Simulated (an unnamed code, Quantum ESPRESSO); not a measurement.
# NdAl: vibrational entropy S against temperature, fitted and tested on a withheld row

System: NdAl, 1 Nd and 1 Al in the cell, space group Pm-3m. Cell as run: a = 3.676, b = 3.676, c = 3.676 Å, angles 90.0, 90.0, 90.0°, 2 atoms.

Method: DFT PBEsol, scalar-relativistic, plane waves, PseudoDojo norm-conserving, 4f in core pseudopotentials (Quantum ESPRESSO 7.5). Settings shared by all rows: cutoff 44 Ry, 8×8×8 k-mesh, Gaussian occupations, smearing width 0.02 Ry, 2×2×2 q-mesh, acoustic sum rule “crystal”, DOS mesh 12×12×12. The files freeze the 4f shell of Nd into the core, so its moment is left out. QE PseudoDojo and the unnamed code, PseudoDojo differ by 0.5 cm⁻¹ in the root mean square and by 1.4 cm⁻¹ at most, 0.6 % of the highest mode compared (acoustic modes at Γ left out; ph.x's values are those before the sum rule). These are harmonic frequencies at zero temperature: anharmonic shifts and linewidths and thermal expansion are left out. Spin-orbit coupling is left out, which can matter for the heavy elements here. The 4f electrons are frozen in the core as for a trivalent ion, in files made for PBE, so their moments and any magnetic order are left out. The cutoff lies under the value recommended for these files.

Harmonic thermodynamic functions per atom, summed over the density of states scaled to three modes an atom; melting is ignored.

Results; the value marked ? is withheld:

| temperature (K) | vibrational entropy S (J/mol-atom/K) |
| --- | --- |
| 0 | 0.00 |
| 50 | 6.22 |
| 100 | 15.28 |
| 200 | 29.06 |
| 300 | 38.40 |
| 400 | 45.29 |
| 500 | 50.72 |
| 600 | ? |
| 700 | 59.00 |
| 800 | 62.30 |
| 900 | 65.22 |
| 1000 | 67.83 |

Q: What vibrational entropy S should the row at temperature = 600 K hold? Fit a suitable law to the other rows.

**Law.** At high temperature the harmonic entropy is S = 3R [ln(T/θ₀) + 1] + b/T², with kθ₀ the geometric mean of ħω, so S − 3R ln T is a straight line in 1/T² (3R = 24.943 J/(mol K), T in K). Only rows from 300 K up are used. In symbols, S − 3R ln T = c0 + c1 (10⁴/T²), with vibrational entropy S in J/mol-atom/K.

**Fit.** Least squares on 7 rows: the means are 0.0388556 for 10⁴/T² and -104.299 for S − 3R ln T; the sums about the means are Sxx = 0.00819644 and Sxy = 0.0485582. So c1 = Sxy/Sxx = 5.9243 and c0 = -104.299 − c1 × 0.0388556 = -104.529.

| temperature (K) | 10⁴/T² | S − 3R ln T | computed | fit | computed − fit |
| --- | --- | --- | --- | --- | --- |
| 300 | 0.11111 | -103.8717 | 38.40 | 38.401 | -0.001 |
| 400 | 0.0625 | -104.1575 | 45.29 | 45.289 | 0.001 |
| 500 | 0.04 | -104.2935 | 50.72 | 50.721 | -0.001 |
| 700 | 0.020408 | -104.4062 | 59.00 | 58.998 | 0.002 |
| 800 | 0.015625 | -104.4369 | 62.30 | 62.301 | -0.001 |
| 900 | 0.012346 | -104.4549 | 65.22 | 65.219 | 0.001 |
| 1000 | 0.01 | -104.4729 | 67.83 | 67.833 | -0.003 |

The intercept is 3R (1 − ln θ₀), so θ₀ = exp(1 − c0/3R) = 180 K, or 125 cm⁻¹.

**Prediction.** At temperature = 600 K, 10⁴/T² = 0.027778, the fit gives S − 3R ln T = -104.3644, so the law predicts 55.197 J/mol-atom/K. The computed value is 55.20 J/mol-atom/K, within one unit of its last digit of the prediction. The row lies between fitted rows, so this is an interpolation.

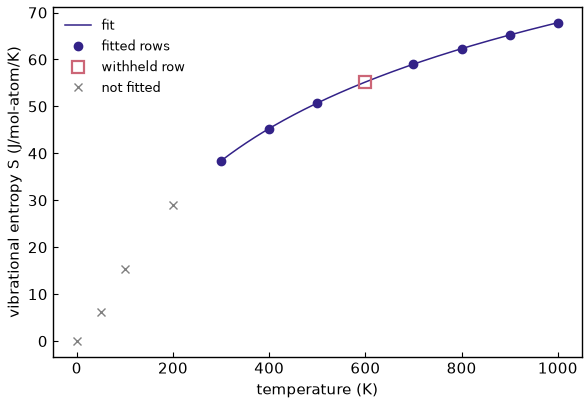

The rows, the fitted law and the withheld row.

Wall times in the study that this comes from, which may hold more runs than are used here (PBEsol, NdAl, 2 atoms, k-mesh 8×8×8, cutoff 44 Ry, q-mesh 2×2×2), on shared hosts:

| program | run | hardware | wall time |
| --- | --- | --- | --- |
| Quantum ESPRESSO's ph.x | phonons by linear response | 4 MPI ranks of Arm Neoverse V2 | 2.5 min |
| Quantum ESPRESSO's matdyn.x | phonon density of states, Eliashberg function | 1 thread of Arm Neoverse V2 | 17 s |

Each time is that of one step. Some steps read the files of earlier runs, which need not all be listed here.

[Hosts, paths, dates, database ids (printed as entryN), source tags and the programs' standing remarks are cut or masked in the printed files.]
